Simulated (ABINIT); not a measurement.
CaSe (Fm-3m): least direct gap against volume

The cell of CaSe (Fm-3m) is scaled evenly and the response computed anew at each volume, on one mesh.

It takes space group Fm-3m (No. 225, cubic). The conventional cell has a = 5.912 Å, b = 5.912 Å, c = 5.912 Å, α = 90.00°, β = 90.00°, γ = 90.00°. Se on site b has 6 Ca at 2.96 Å as nearest neighbours. Around Ca on site a lie 6 Se at 2.96 Å.

Method: ABINIT 10.8.3, PBE, independent particles, k-mesh 10×10×10, Lorentzian half width 0.04 eV.

Launch of the response step: `optic optic.abi`. The series took 4.3 min in all, its band step included, on 4 threads of Arm Neoverse V2, on a shared host.

```tsv
V/V₀	V (Å³, primitive cell)	least direct gap (eV)
0.94	48.56	2.8635
0.97	50.11	2.9184
1.00	51.66	2.9647
1.03	53.21	3.0040
1.06	54.76	?
```

For small changes the quantity should be close to linear in ln V.

Working, on the rows shown:

| x = ln(V/V₀) | y = least direct gap |
| --- | --- |
| -0.0618754 | 2.8635 |
| -0.0304592 | 2.9184 |
| 0 | 2.9647 |
| 0.0295588 | 3.004 |

Means: x̄ = -0.015694, ȳ = 2.9377. Σ(x − x̄)(y − ȳ) = 0.007136, Σ(x − x̄)² = 0.004645. Slope = 0.007136 / 0.004645 = 1.536; intercept = ȳ − slope · x̄ = 2.9618. The line misses the rows shown by at most 0.0034 eV.

Problem. Fill in the last column of the withheld row.

Solution. At x = 0.058269 the line gives y = 3.0513 eV. The run gave 3.0368 eV, so the extrapolation is off by 0.014 eV, 8 % of the range in the table. Beyond its data the fit drifts from the curve.

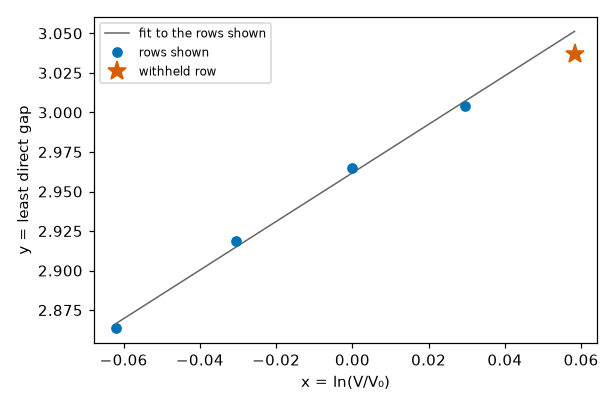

Between the rows on either side of x = 0 the slope is (3.004 − 2.9184) / (0.029559 − (-0.030459)) = 1.426. That is a volume deformation potential of 1.4 eV: the least direct gap on this mesh narrows by 14 meV for each per cent of compression. The cell comes from an older database entry, whose edges can be off by a per cent or so. PBE gaps are as a rule too small. Spin-orbit coupling is left out.

[Logs are printed without paths, hosts, clocks, repeated set-up lines and the standing remarks that a program may print on its own settings, such as how far it seeks lower states.]
